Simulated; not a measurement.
# Geometry relaxation, with input and output: TaN

- system: TaN (P6/mmm, 12 atoms in the cell)
- method: DFT PBEsol, scalar-relativistic, plane waves, PAW, no spin polarisation

The structure derives from an entry of the Crystallography Open Database. It belongs to a series of runs on one base structure; here: 0 of 6 Ta sites taken by Nb, cell and atoms relaxed.

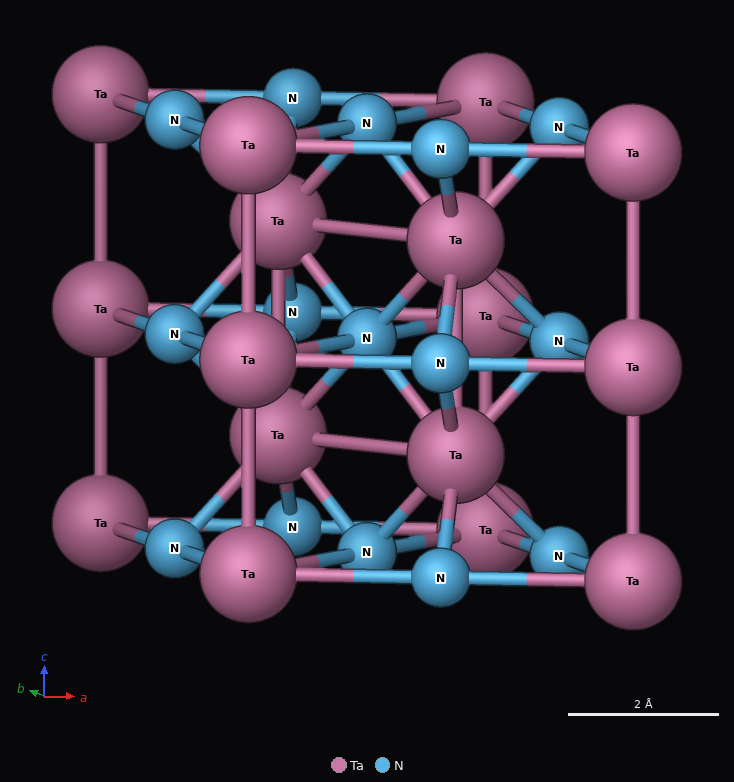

Fig. 1: The starting structure (ball-and-stick view of the cell of the calculation, seen slightly off an axis). An atom can appear more than once, as a periodic image.

## The input
```yaml
crystal:
  lattice:
    - [2.6025447067, -4.507739661, 0.0]
    - [-5.2050894135, 0.0, 0.0]
    - [0.0, 0.0, -5.807174778]
  atoms:
    - { symbol: Ta, position: [1.0, 1.0, 0.0] }
    - { symbol: Ta, position: [1.0, 1.0, 0.5] }
    - { symbol: Ta, position: [0.3333333333, 0.6666666667, 0.25] }
    - { symbol: Ta, position: [0.3333333333, 0.6666666667, 0.75] }
    - { symbol: Ta, position: [0.6666666667, 0.3333333333, 0.25] }
    - { symbol: Ta, position: [0.6666666667, 0.3333333333, 0.75] }
    - { symbol: "N", position: [0.0, 0.5, 0.5] }
    - { symbol: "N", position: [0.0, 0.5, 1.0] }
    - { symbol: "N", position: [0.5, 0.5, 0.5] }
    - { symbol: "N", position: [0.5, 0.5, 1.0] }
    - { symbol: "N", position: [0.5, 1.0, 0.5] }
    - { symbol: "N", position: [0.5, 1.0, 1.0] }
basis:
  ecutwfc: 420
kpoints:
  mp_grid: { grid: [12, 12, 6] }
hamiltonian:
  xc: pbesol
scf:
  occupations: { method: gaussian, width: 0.1 }
output:
  forces: true
  stress: true
  eigenvalues: true
relax:
  adjacent_minimum: "off"
  f_tol: 0.015
  max_steps: 60
  cell: { stress_tol: 0.15 }
```

Hardware: 2 threads of Intel Xeon (Sapphire Rapids), 192 GiB of memory available, shared host.

Launch command:
```bash
dft run input.yaml --threads 2 --pin off --max-ram 5120MiB --backend cpu --events-out ev --progress --plain --runs-dir out
```

## The program's output
```
Engine: dft, x86_64-unknown-linux-gnu
Pseudopotentials: kind: paw
Pseudopotential: Ta, paw, valence charge 13, recommended cutoff 420 eV (normal), Ta.paw
Pseudopotential: N, paw, valence charge 5, recommended cutoff 420 eV (normal), N.paw
Functional definition: PBEsol
  exchange = pbesol_x
  correlation = pbesol_c
Crystal: 12 atoms, lattice volume = 136.255 Å³
Basis set: ecut = 420 eV, 2617 PW (Γ), exchange–correlation on 72×72×80 points (8 copies of the dense FFT grid, shifted against one another)
Bands: 66, of which v1, the nominal top of the filled ones, is band 54 counted from 1 (53 counted from 0)
Symmetry: 48 space group operations
Space group: P6/mmm (ITA 191), of the structure as read, at distance tolerance 5.1e-5 Å
k-points: 76 of 864
Non-local potential: Ta, projectors of the file, l = 0: 3, l = 1: 2, l = 2: 2, l = 3: 1
Non-local potential: N, projectors of the file, l = 0: 2, l = 1: 2, l = 2: 1
PAW form: soft (Blöchl's): semilocal exchange-correlation on the pseudo side does not see the compensation charge
PAW frozen core: Ta, regenerated for the run's functional, and the local potential with it (the file was generated under x = pbe(κ = 0.804, μ = 0.2195149727645171), c = pbe(β = 0.06672455060314922))
PAW frozen core: N, regenerated for the run's functional, and the local potential with it (the file was generated under x = pbe(κ = 0.804, μ = 0.2195149727645171), c = pbe(β = 0.06672455060314922))
PAW one-centre angular grid: Ta, 590 points (default); XC on 64 Gauss nodes
PAW one-centre angular grid: N, 110 points (default); XC on 64 Gauss nodes
Initial density: superposition of atomic densities (neutral atoms: chi_scale 0, normalization atom), corrected by the library's trained network
Initial wavefunctions: pseudopotential atomic-orbital guess
Functional: x = pbesol(κ = 0.804, μ = 0.12345679012345678), c = pbesol(β = 0.046)
SCF iter   1: F=—  HF=-61120.577431 eV  |F-HF|=—  |Δ(HF+E_count)|=         —  Δρ=1.18e-2  dr2=2.68e-1  ethr=1.77e-3  ⟨swp⟩=5.9  Hψ=19358  notcnv=0
preconditioner: auto → Kerker (q_TF=auto, 2.625 Å⁻¹)  [metal: Δε(μ)=0.023 eV  Ē_g=9.214 eV  σ=0.100 eV  W_gap=0.13  n_scr=40 (ndim 8)  ℏωp=24.6 eV  f_vac=0.000  D(μ)=1.30/eV (n_scr^D=2)]
SCF iter   2: F=—  HF=-61120.540901 eV  |F-HF|=—  |Δ(HF+E_count)|=   3.65e-2  Δρ=5.33e-3  dr2=6.97e-2  ethr=2.48e-4  ⟨swp⟩=1.2  Hψ=5792  notcnv=0  defer=3
SCF iter   3: F=—  HF=-61120.528763 eV  |F-HF|=—  |Δ(HF+E_count)|=   1.21e-2  Δρ=1.08e-3  dr2=3.19e-3  ethr=6.45e-5  ⟨swp⟩=2.0  Hψ=5823  notcnv=0  defer=3
SCF iter   4: F=—  HF=-61120.528113 eV  |F-HF|=—  |Δ(HF+E_count)|=   6.50e-4  Δρ=3.06e-4  dr2=1.03e-4  ethr=2.95e-6  ⟨swp⟩=2.0  Hψ=6355  notcnv=0  defer=3
SCF iter   5: F=—  HF=-61120.528084 eV  |F-HF|=—  |Δ(HF+E_count)|=   2.90e-5  Δρ=4.31e-5  dr2=2.01e-6  ethr=9.53e-8  ⟨swp⟩=2.0  Hψ=6787  notcnv=0  defer=3
SCF iter   6: F=—  HF=-61120.528155 eV  |F-HF|=—  |Δ(HF+E_count)|=   7.02e-5  Δρ=6.95e-6  dr2=7.39e-8  ethr=9.26e-11  ⟨swp⟩=9.1  Hψ=25724  notcnv=0
SCF iter   7: F=-61120.528155 eV  HF=-61120.528155 eV  |F-HF|=2.24e-9  |Δ(HF+E_count)|=   1.69e-8  Δρ=1.61e-6  dr2=4.17e-9  ethr=6.84e-11  ⟨swp⟩=2.5  Hψ=15512  notcnv=0
SCF 1 converged in 7 iterations: F = -61120.528155 eV  dr2 = 4.17e-9
  greatest PAW one-centre occupation: 1.000 electrons in one spin orbital (limit 2), on the Ta atom at site 5 (counted from 0), in its partial waves of l = 0
relax step   1: F+E_penalty+E_count = -61120.52815463 eV  Δ(F+E_penalty+E_count) = +0.000e0 eV  max|allowed force component| = 2.188e-17 eV/Å  Δτ_max = 0.0000 Å  P = +0.001 GPa  Ω = 136.255 Å³  (7 SCF iters, dr2 threshold 1.00e-7 eV, accepted)
Initial density: handed on by an earlier stage of this run
Initial wavefunctions: pseudopotential atomic-orbital guess (no wavefunctions were taken with the density)
iter 1 solved again at ethr=8.28e-8 eV; its pass at ethr=3.10e-3 eV (dr2=8.94e-5 eV) is discarded
SCF iter   1: F=—  HF=-61120.528072 eV  |F-HF|=—  |Δ(HF+E_count)|=         —  Δρ=2.10e-6  dr2=5.12e-9  ethr=8.28e-8  ⟨swp⟩=3.8  Hψ=32357  notcnv=0
eigensolver tolerance schedule: the retry pair's looser diagonalisation over-reported the residual by 17444.01 of it (diagonalisation noise at 0.87 of the residual, at the tolerance the schedule requests for it); recorded, not acted on — ethr = c·dr2/N_el stays at c = 1.0e-1
preconditioner: auto → Kerker (q_TF=auto, 2.625 Å⁻¹)  [metal: Δε(μ)=0.041 eV  Ē_g=9.264 eV  σ=0.100 eV  W_gap=0.23  n_scr=40 (ndim 8)  ℏωp=24.6 eV  f_vac=0.000  D(μ)=1.30/eV (n_scr^D=2)]
SCF iter   2: F=—  HF=-61120.528155 eV  |F-HF|=—  |Δ(HF+E_count)|=   8.30e-5  Δρ=1.07e-6  dr2=1.89e-9  ethr=4.74e-12  ⟨swp⟩=3.8  Hψ=13082  notcnv=0
iter 3 did not close the SCF: its close was put off for the readings that it lacked (scf_convergence_deferred on its scf_iter line)
SCF iter   3: F=-61120.528155 eV  HF=-61120.528155 eV  |F-HF|=1.82e-10  |Δ(HF+E_count)|=  5.02e-10  Δρ=4.74e-7  dr2=3.85e-10  ethr=1.75e-12  ⟨swp⟩=2.8  Hψ=7056  notcnv=0
iter 4 did not close the SCF: its close was put off for the readings that it lacked (scf_convergence_deferred on its scf_iter line)
SCF iter   4: F=-61120.528155 eV  HF=-61120.528155 eV  |F-HF|=7.28e-12  |Δ(HF+E_count)|=  1.24e-10  Δρ=1.58e-7  dr2=1.69e-11  ethr=1.00e-12  ⟨swp⟩=2.0  Hψ=5906  notcnv=0
iter 5 did not close the SCF: its close was put off for the readings that it lacked (scf_convergence_deferred on its scf_iter line)
SCF iter   5: F=-61120.528155 eV  HF=-61120.528155 eV  |F-HF|=1.46e-11  |Δ(HF+E_count)|=  7.28e-12  Δρ=7.99e-8  dr2=3.65e-12  ethr=1.00e-12  ⟨swp⟩=1.0  Hψ=5016  notcnv=0
iter 6 did not close the SCF: its close was put off for the readings that it lacked (scf_convergence_deferred on its scf_iter line)
SCF iter   6: F=-61120.528155 eV  HF=-61120.528155 eV  |F-HF|=1.46e-11  |Δ(HF+E_count)|=  1.46e-11  Δρ=3.59e-8  dr2=1.03e-12  ethr=1.00e-12  ⟨swp⟩=1.0  Hψ=5016  notcnv=0
SCF iter   7: F=-61120.528155 eV  HF=-61120.528155 eV  |F-HF|=2.18e-11  |Δ(HF+E_count)|=  2.18e-11  Δρ=8.60e-9  dr2=6.05e-14  ethr=1.00e-12  ⟨swp⟩=2.6  Hψ=11573  notcnv=0
SCF 2 converged in 7 iterations: F = -61120.528155 eV  dr2 = 6.05e-14
relax step   2: F+E_penalty+E_count = -61120.52815463 eV  Δ(F+E_penalty+E_count) = -1.099e-9 eV  max|allowed force component| = 3.672e-17 eV/Å  Δτ_max = 0.0000 Å  P = +0.001 GPa  Ω = 136.255 Å³  stress off target by 1.28e-3 GPa  SCF on the basis re-selected at this cell (its energy is not comparable with the rows above)  (7 SCF iters)
```

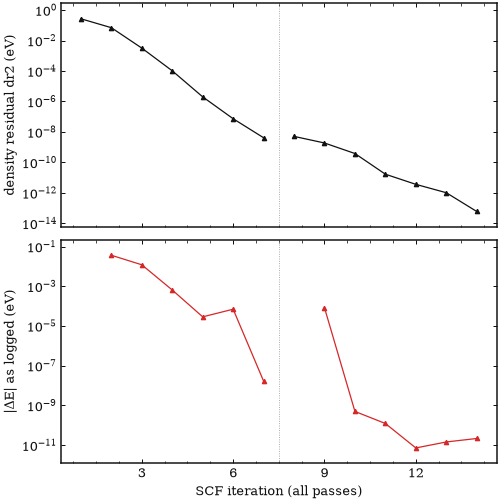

Fig. 2: Convergence of the self-consistent field: density residual dr2 and size of the energy change against the SCF iteration. The dotted lines part the SCF passes of the relaxation: geometry steps, rejected trials and re-solves on a re-selected basis. The passes take 7 and 7 iterations.

```
basis re-selected at this cell: Δ(F+E_penalty+E_count) = -1.099e-9 eV, ΔP = -0.000 GPa vs the last step (what re-selecting the basis moved, of the pressure what is left beyond the Pulay correction that the steps carried, after the strain that the cell walked since its last selection, with what the two solves' SCF thresholds leave and, on support functions, any second-order correction that the steps lacked; it is no measure of the basis error at this ecutwfc). This SCF's stress stands 1.28e-3 GPa from its target on what of the cell is left free (relax.cell.stress_tol is 1.50e-1 GPa) and its largest allowed force component is 3.67e-17 eV/Å (relax.f_tol is 1.50e-2 eV/Å): within both
SCF converged after 7 iterations
Free energy (F): -61120.528155 eV
Harris-Foulkes:  -61120.528155 eV  (|F-HF|=2.18e-11)
Internal energy: -61120.521644 eV  (E = F + TS)
E sigma→0 (E₀):  -61120.524899 eV
Entropy (-TS):   -0.006510 eV (-0.543 meV/atom)
Fermi energy:    19.408144 eV
--- Per-component energies (eV) ---
  E_band       = -453.032790
  E_kinetic    = 2993.772264
  E_local      = -4166.050577  (includes V_loc(G=0)·N_el)
  E_nonlocal   = 377.454421
  E_hartree    = 1418.623643
  E_xc         = -1664.822812
  E_vxc        = -1686.606269  (∫ρ·V_xc dr)
  E_paw        = -50371.867141  (= ΣΔE_a)
  E_vpaw       = -808.851650  (= ΣTr[D̂ρ^β])
  E_aug_tail   = 0.001748  (compensation charges beyond the density's cutoff)
  E_ewald      = -9709.083662
  E_core_change = 1.450472  (= ΣΔE_core)
  E_smearing   = -0.006510  (= −TS)
  E_closure    = -0.000000  (closes the sum)
  Σ components = -61120.528155   (vs F -61120.528155, Δ=0.00e0)
--- Forces (eV/Å), atoms counted from 1 ---
  atom   1  Ta     0.00000000    -0.00000000     0.00000000
  atom   2  Ta     0.00000000    -0.00000000    -0.00000000
  atom   3  Ta    -0.00000000     0.00000000     0.00000000
  atom   4  Ta    -0.00000000     0.00000000     0.00000000
  atom   5  Ta     0.00000000    -0.00000000     0.00000000
  atom   6  Ta     0.00000000    -0.00000000     0.00000000
  atom   7  N     -0.00000000    -0.00000000     0.00000000
  atom   8  N     -0.00000000    -0.00000000     0.00000000
  atom   9  N     -0.00000000     0.00000000    -0.00000000
  atom  10  N     -0.00000000     0.00000000     0.00000000
  atom  11  N      0.00000000     0.00000000     0.00000000
  atom  12  N     -0.00000000    -0.00000000     0.00000000
  max |Σ_I F_I| component: 5.20e-17 eV/Å
--- Stress (GPa, compression-positive) ---
        0.001282      -0.000000       0.000000
        0.000000       0.001282       0.000000
        0.000000       0.000000       0.000603
  P = ⅓ Tr σ = 0.0011 GPa (0.011 kbar)
--- Band table (eV; the first three rows and the last of 76) ---
  k-point 0: bands = ["-49.7850", "-49.7383", "-49.7358", "-49.6906", "-49.4487", "-49.4103", "-17.0519", "-16.8286", "-16.7061", "-16.7061", "-16.5427", "-16.5427", "-16.3220", "-16.3220", "-16.1250", "-16.1250", "-16.1020", "-16.0024", "-16.0024", "-15.9942", "-15.9942", "-15.9666", "-15.8874", "-15.2268", "1.0054", "3.1719", "3.1719", "3.8240", "4.2540", "4.2540", "9.0955", "10.3678", "11.2617", "11.2617", "12.1796", "12.1796", "12.8881", "12.8881", "13.2328", "13.2328", "13.7623", "13.8049", "15.6470", "15.6470", "16.2362", "16.2532", "16.2532", "16.3428", "16.3428", "16.8655", "17.2621", "17.4429", "18.1018", "18.1018", "20.2167", "20.2167", "20.2393", "20.2393", "20.5241", "20.8967", "21.0806", "21.5450", "21.5450", "21.8782", "21.8782", "22.3757"]
  k-point 1: bands = ["-49.7817", "-49.7391", "-49.7352", "-49.6939", "-49.4461", "-49.4129", "-16.9929", "-16.7743", "-16.6954", "-16.6954", "-16.5539", "-16.5539", "-16.3110", "-16.3110", "-16.1708", "-16.1430", "-16.1430", "-16.0282", "-15.9972", "-15.9972", "-15.9927", "-15.9927", "-15.8451", "-15.2732", "1.1648", "3.2425", "3.2425", "3.5785", "4.1798", "4.1798", "9.3541", "10.6853", "11.3743", "11.3743", "12.1874", "12.1874", "12.8849", "12.8849", "13.1713", "13.1713", "13.3627", "13.7702", "15.2658", "15.2658", "15.9379", "15.9379", "16.1637", "16.7781", "16.7781", "16.9011", "17.4008", "17.5756", "18.2617", "18.2617", "20.0286", "20.0876", "20.0876", "20.3256", "20.3256", "20.6029", "21.3227", "21.6779", "21.6779", "22.0288", "22.0288", "22.2684"]
  k-point 2: bands = ["-49.7727", "-49.7481", "-49.7265", "-49.7026", "-49.4391", "-49.4199", "-16.8285", "-16.6660", "-16.6660", "-16.6237", "-16.5843", "-16.5843", "-16.3546", "-16.2800", "-16.2800", "-16.1934", "-16.1853", "-16.1853", "-15.9898", "-15.9898", "-15.9895", "-15.9895", "-15.7283", "-15.3984", "1.6118", "2.9772", "3.4367", "3.4367", "3.9783", "3.9783", "10.0867", "11.4910", "11.6666", "11.6666", "12.1629", "12.1629", "12.3661", "12.8902", "12.8902", "13.0429", "13.0429", "13.3740", "14.8817", "14.8817", "15.2341", "15.2341", "16.4343", "17.0000", "17.2879", "17.6411", "17.6411", "18.4096", "18.6672", "18.6672", "18.6956", "19.6842", "19.6842", "19.6931", "19.6931", "20.8266", "20.9606", "21.8368", "22.0203", "22.0203", "22.4203", "22.4203"]
  k-point 75: bands = ["-49.7374", "-49.7374", "-49.7374", "-49.7374", "-49.4298", "-49.4298", "-16.6732", "-16.6732", "-16.5312", "-16.5312", "-16.5312", "-16.5312", "-16.4161", "-16.4161", "-16.4161", "-16.4161", "-16.1398", "-16.1398", "-16.0042", "-16.0042", "-16.0042", "-16.0042", "-15.5598", "-15.5598", "3.0856", "3.0856", "3.0856", "3.0856", "3.6664", "3.6664", "11.2138", "11.2138", "11.4530", "11.4530", "11.4530", "11.4530", "13.3754", "13.3754", "13.3754", "13.3754", "13.6583", "13.6583", "14.1167", "14.1167", "14.1954", "14.1954", "14.1954", "14.1954", "17.7283", "17.7283", "18.5162", "18.5162", "18.5162", "18.5162", "20.8636", "20.8636", "20.8636", "20.8636", "21.1614", "21.1614", "21.3280", "21.3280", "22.2611", "22.2611", "22.2611", "22.2611"]
--- Relaxed structure (1 steps of the walk, 1 accepted, 1 SCFs on fresh bases) ---
  F+E_penalty+E_count = -61120.52815463 eV   max|allowed force component| = 3.672e-17 eV/Å   (the final SCF, on the basis selected at the relaxed cell)
  cell:  # Å, volume = 136.2548 Å³
    - [2.602544706707551, -4.507739661044655, 0.0]
    - [-5.205089413465102, 2.8867465748821215e-11, 0.0]
    - [0.0, 0.0, -5.807174778]
  atoms:
    - { symbol: Ta, position: [0.9999999999999998, 0.9999999999999998, 0.0] }
    - { symbol: Ta, position: [0.9999999999999998, 0.9999999999999998, 0.4999999999999999] }
    - { symbol: Ta, position: [0.3333333333333332, 0.6666666666666666, 0.24999999999999994] }
    - { symbol: Ta, position: [0.3333333333333332, 0.6666666666666666, 0.7499999999999998] }
    - { symbol: Ta, position: [0.6666666666666665, 0.33333333333333326, 0.24999999999999994] }
    - { symbol: Ta, position: [0.6666666666666665, 0.33333333333333326, 0.7499999999999998] }
    - { symbol: N, position: [0.0, 0.49999999999999994, 0.4999999999999999] }
    - { symbol: N, position: [0.0, 0.49999999999999994, 0.9999999999999998] }
    - { symbol: N, position: [0.4999999999999999, 0.4999999999999999, 0.4999999999999999] }
    - { symbol: N, position: [0.4999999999999999, 0.4999999999999999, 0.9999999999999998] }
    - { symbol: N, position: [0.4999999999999999, 0.9999999999999999, 0.4999999999999999] }
    - { symbol: N, position: [0.4999999999999999, 0.9999999999999999, 0.9999999999999998] }
```

## Trajectory as extended XYZ (Å, eV, eV/Å), 2 frames, from step=1 to step=2
```
12
Lattice="2.6025 -4.5077 0.0000 -5.2051 0.0000 0.0000 0.0000 0.0000 -5.8072" Properties=species:S:1:pos:R:3:forces:R:3 step=1 energy=-61120.52815 pressure_GPa=0.00
Ta   -2.6025   -4.5077    0.0000    0.0000   0.0000   0.0000
Ta   -2.6025   -4.5077   -2.9036    0.0000   0.0000   0.0000
Ta   -2.6025   -1.5026   -1.4518    0.0000   0.0000   0.0000
Ta   -2.6025   -1.5026   -4.3554    0.0000   0.0000   0.0000
Ta    0.0000   -3.0052   -1.4518    0.0000   0.0000   0.0000
Ta    0.0000   -3.0052   -4.3554    0.0000   0.0000   0.0000
N    -2.6025    0.0000   -2.9036    0.0000   0.0000   0.0000
N    -2.6025    0.0000   -5.8072    0.0000   0.0000   0.0000
N    -1.3013   -2.2539   -2.9036    0.0000   0.0000   0.0000
N    -1.3013   -2.2539   -5.8072    0.0000   0.0000   0.0000
N    -3.9038   -2.2539   -2.9036    0.0000   0.0000   0.0000
N    -3.9038   -2.2539   -5.8072    0.0000   0.0000   0.0000
12
Lattice="2.6025 -4.5077 0.0000 -5.2051 0.0000 0.0000 0.0000 0.0000 -5.8072" Properties=species:S:1:pos:R:3:forces:R:3 step=2 energy=-61120.52815 pressure_GPa=0.00
Ta   -2.6025   -4.5077    0.0000    0.0000   0.0000   0.0000
Ta   -2.6025   -4.5077   -2.9036    0.0000   0.0000   0.0000
Ta   -2.6025   -1.5026   -1.4518    0.0000   0.0000   0.0000
Ta   -2.6025   -1.5026   -4.3554    0.0000   0.0000   0.0000
Ta    0.0000   -3.0052   -1.4518    0.0000   0.0000   0.0000
Ta    0.0000   -3.0052   -4.3554    0.0000   0.0000   0.0000
N    -2.6025    0.0000   -2.9036    0.0000   0.0000   0.0000
N    -2.6025    0.0000   -5.8072    0.0000   0.0000   0.0000
N    -1.3013   -2.2539   -2.9036    0.0000   0.0000   0.0000
N    -1.3013   -2.2539   -5.8072    0.0000   0.0000   0.0000
N    -3.9038   -2.2539   -2.9036    0.0000   0.0000   0.0000
N    -3.9038   -2.2539   -5.8072    0.0000   0.0000   0.0000
```

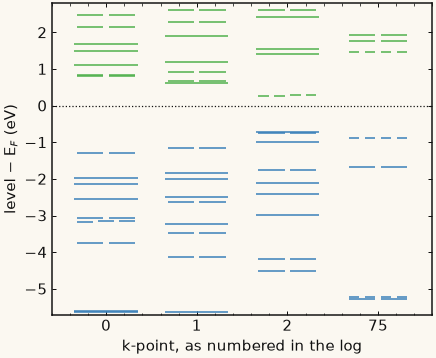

Fig. 3: Kohn–Sham levels near the Fermi level (dotted) at the few k-points that the log prints; levels within 0.02 eV of each other stand side by side. The system is metallic on the full mesh.

## Results in brief

| quantity | value |
| --- | --- |
| outcome | converged |
| space group (tolerance 0.01 Å) | P6/mmm (191) |
| electrons treated | 108 |
| free energy | −61120.5282 eV |
| Fermi energy | 19.408 eV |
| gap on the k-point mesh | none (metallic) |
| pressure | 0.00 GPa |
| final volume | 136.25 Å³ |
| largest force (length of the vector) at the end | under 0.001 eV/Å |
| final cell | a = 5.205 Å, b = 5.205 Å, c = 5.807 Å, α = 90.00°, β = 90.00°, γ = 120.00° |
| wall time | 37 s (CPU time 73 s) |
| peak memory | 0.8 GiB |

## Remarks

Spin–orbit coupling is left out, which matters for Ta.
